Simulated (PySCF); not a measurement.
**r2SCAN/aug-cc-pVTZ run of H2S (SMILES S)**

Aim: the vertical singlet–triplet gap of H2S at r2SCAN/aug-cc-pVTZ, from 2 runs. 

Program for the calculation: PySCF 2.14.0.

3 further runs of the same task are left out: 3 set aside as unsound or not needed. Runs told in other sessions of the task aren't counted.

**Measured values to compare with.**

From NIST CCCBDB, for the gas: dipole moment 0.97 D.

The runs below are set against these values where they give the same quantity.

**1. Starting point**

H2S: 3 atoms, total charge 0, spin state singlet. SMILES: `S`. Geometry: relaxed at PBE0-D4/def2-TZVP.

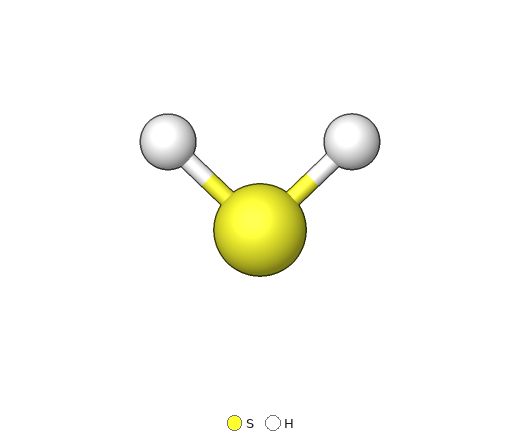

Viewed from a chosen angle; sulfur yellow, hydrogen white.

**2. A single-point energy at r2SCAN/aug-cc-pVTZ**

Contents of input.py:

```python
from pyscf import gto, dft

system = gto.Mole()
system.atom = '''
S      0.495500    -0.280600     0.243900
H      0.097900     0.997700     0.162400
H     -0.593400    -0.717100    -0.406300
'''
system.verbose = 4
system.basis = 'aug-cc-pvtz'
system.max_memory = 1860
system.build()

calc0 = dft.RKS(system)
calc0.xc = 'r2scan'
calc0.conv_tol = 1e-10
calc0.grids.level = 5
calc0.kernel()
if not calc0.converged:
    calc0 = calc0.newton().run(calc0.mo_coeff, calc0.mo_occ)

e_final = calc0.e_tot
print(f'total energy: {e_final:.8f} hartree')
```

On the command line:

```sh
$ OMP_NUM_THREADS=1 python input.py
```

Standard output:

```text
PySCF version 2.14.0

[INPUT] num. atoms = 3
[INPUT] num. electrons = 18
[INPUT] charge = 0
[INPUT] spin (= nelec alpha-beta = 2S) = 0
[INPUT] symmetry False subgroup None
[INPUT] Mole.unit = angstrom
[INPUT] Symbol           X                Y                Z      unit          X                Y                Z       unit  Magmom
[INPUT]  1 S      0.495500000000  -0.280600000000   0.243900000000 AA    0.936359294722  -0.530257150553   0.460904201781 Bohr   0.0
[INPUT]  2 H      0.097900000000   0.997700000000   0.162400000000 AA    0.185004187595   1.885379754479   0.306891522629 Bohr   0.0
[INPUT]  3 H     -0.593400000000  -0.717100000000  -0.406300000000 AA   -1.121363482317  -1.355122603926  -0.767795724411 Bohr   0.0

nuclear repulsion = 12.8990794850008
number of shells = 31
number of NR pGTOs = 125
number of NR cGTOs = 96
basis = aug-cc-pvtz
ecp = {}

******** <class 'pyscf.dft.rks.RKS'> ********
method = RKS
initial guess = minao
damping factor = 0
level_shift factor = 0
DIIS = <class 'pyscf.scf.diis.CDIIS'>
diis_start_cycle = 1
diis_space = 8
diis_damp = 0
SCF conv_tol = 1e-10
SCF conv_tol_grad = None
SCF max_cycles = 50
direct_scf = True
direct_scf_tol = 1e-13
XC library pyscf.dft.libxc version 7.0.0
    S. Lehtola, C. Steigemann, M. J.T. Oliveira, and M. A.L. Marques.,  SoftwareX 7, 1–5 (2018)
XC functionals = r2scan
    J. W. Furness, A. D. Kaplan, J. Ning, J. P. Perdew, and J. Sun.,  J. Phys. Chem. Lett. 11, 8208-8215 (2020)
    J. W. Furness, A. D. Kaplan, J. Ning, J. P. Perdew, and J. Sun.,  J. Phys. Chem. Lett. 11, 9248-9248 (2020)
    J. W. Furness, A. D. Kaplan, J. Ning, J. P. Perdew, and J. Sun.,  J. Phys. Chem. Lett. 11, 8208-8215 (2020)
    J. W. Furness, A. D. Kaplan, J. Ning, J. P. Perdew, and J. Sun.,  J. Phys. Chem. Lett. 11, 9248-9248 (2020)
radial grids:
    Treutler-Ahlrichs [JCP 102, 346 (1995); DOI:10.1063/1.469408] (M4) radial grids

becke partition: Becke, JCP 88, 2547 (1988); DOI:10.1063/1.454033
pruning grids: <function nwchem_prune>
grids dens level: 5
symmetrized grids: False
atomic radii adjust function: <function treutler_atomic_radii_adjust>
small_rho_cutoff = 0
Set gradient conv threshold to 1e-05
Initial guess from minao.
tot grids = 90128
init E= -399.3075589095
  HOMO = -0.290183613417001  LUMO = -0.0300773079195613  gap/eV = 7.07785
cycle= 1 E= -399.370399467799  delta_E= -0.0628  |g|= 0.16  |ddm|= 1.09
  HOMO = -0.204912405294386  LUMO = 0.000353741545377595  gap/eV = 5.58558
cycle= 2 E= -399.368710681905  delta_E= 0.00169  |g|= 0.189  |ddm|= 0.355
  HOMO = -0.238263135829209  LUMO = -0.00535587586255487  gap/eV = 6.33773
cycle= 3 E= -399.379258885393  delta_E= -0.0105  |g|= 0.0143  |ddm|= 0.145
  HOMO = -0.241248241593796  LUMO = -0.00676810624591118  gap/eV = 6.38053
cycle= 4 E= -399.379297064702  delta_E= -3.82e-05  |g|= 0.0065  |ddm|= 0.0126
  HOMO = -0.24106692532693  LUMO = -0.00645620549580853  gap/eV = 6.38408
cycle= 5 E= -399.379311582896  delta_E= -1.45e-05  |g|= 0.000485  |ddm|= 0.00494
  HOMO = -0.241183068044998  LUMO = -0.00650753242042423  gap/eV = 6.38585
cycle= 6 E= -399.379311658319  delta_E= -7.54e-08  |g|= 3.73e-05  |ddm|= 0.000681
  HOMO = -0.241185531836504  LUMO = -0.00650184971484762  gap/eV = 6.38607
cycle= 7 E= -399.379311658884  delta_E= -5.65e-10  |g|= 3.04e-06  |ddm|= 6.42e-05
  HOMO = -0.241186060654088  LUMO = -0.00650194833290854  gap/eV = 6.38608
cycle= 8 E= -399.379311658888  delta_E= -3.87e-12  |g|= 9.37e-07  |ddm|= 5.41e-06
  HOMO = -0.241185856049665  LUMO = -0.00650183885117428  gap/eV = 6.38608
Extra cycle  E= -399.379311658887  delta_E= 7.96e-13  |g|= 1.11e-06  |ddm|= 1.77e-06
converged SCF energy = -399.379311658887
total energy: -399.37931166 hartree
```

Wall time 12 s (1 thread of Arm Neoverse V1, shared host); peak memory 0.54 GiB.

**3. The triplet at the same level**

Contents of calc.py:

```python
from pyscf import gto, dft

mol = gto.M(
    atom='''
S      0.495500    -0.280600     0.243900
H      0.097900     0.997700     0.162400
H     -0.593400    -0.717100    -0.406300
''',
    charge=0,
    max_memory=1860,
    verbose=3,
    spin=2,
    basis='aug-cc-pvtz',
)

calc0 = dft.UKS(mol, xc='r2scan')
calc0.conv_tol = 1e-10
calc0.grids.level = 5
calc0.kernel()
if not calc0.converged:
    calc0 = calc0.newton().run(calc0.mo_coeff, calc0.mo_occ)

e_tot = calc0.e_tot
print('E(%s) = %.9f' % ('R2SCAN', e_tot))
```

On the command line:

```sh
$ OMP_NUM_THREADS=1 python calc.py
```

Standard output:

```text
WARN: HOMO -0.0300773079195613 >= LUMO -0.290183613417

WARN: HOMO -0.0546898517216299 >= LUMO -0.232780609331326

WARN: HOMO -0.060409072713127 >= LUMO -0.228201051617942

WARN: HOMO -0.0612755126260298 >= LUMO -0.22604730753358

WARN: HOMO -0.0617432288901067 >= LUMO -0.226371283183308

WARN: HOMO -0.0613657276213422 >= LUMO -0.225670939586753

WARN: HOMO -0.0614723096554766 >= LUMO -0.225798102584067

WARN: HOMO -0.0614658531410885 >= LUMO -0.225785207619075

WARN: HOMO -0.0614698001617642 >= LUMO -0.225790044489761

WARN: HOMO -0.0614685858715953 >= LUMO -0.225788289953788

WARN: HOMO -0.0614687527766051 >= LUMO -0.225788588183928

WARN: HOMO -0.0614694161299836 >= LUMO -0.225788869572721

WARN: HOMO -0.0614705299023868 >= LUMO -0.225790376648929

WARN: HOMO -0.0614706470314523 >= LUMO -0.22579180075055

WARN: HOMO -0.0614695928894227 >= LUMO -0.225790194389457

converged SCF energy = -399.17686719588  <S^2> = 2.0087481  2S+1 = 3.0058264
E(R2SCAN) = -399.176867196
```

Wall time 33 s (1 thread of Arm Neoverse V1, shared host); peak memory 0.54 GiB.

**4. Summary of results**

Level: r2SCAN/aug-cc-pVTZ.

```
                                        quantity          value
                           singlet: total energy  -399.37931 Eh
                          singlet: dipole moment         1.05 D
                            singlet: HOMO energy       -6.56 eV
                            singlet: LUMO energy       -0.18 eV
                          singlet: HOMO–LUMO gap        6.39 eV
                           triplet: total energy  -399.17687 Eh
                          triplet: dipole moment         0.12 D
     triplet: HOMO energy (highest over α and β)       -1.67 eV
                                   triplet: ⟨S²⟩          2.009
vertical energy of the triplet above the singlet       5.509 eV
```

In words: At this shape the triplet lies 5.51 eV (127 kcal/mol) above the singlet. At r2SCAN/aug-cc-pVTZ: The measured dipole moment is 0.97 D (NIST CCCBDB); the computed value is 0.08 D (8 %) too high.
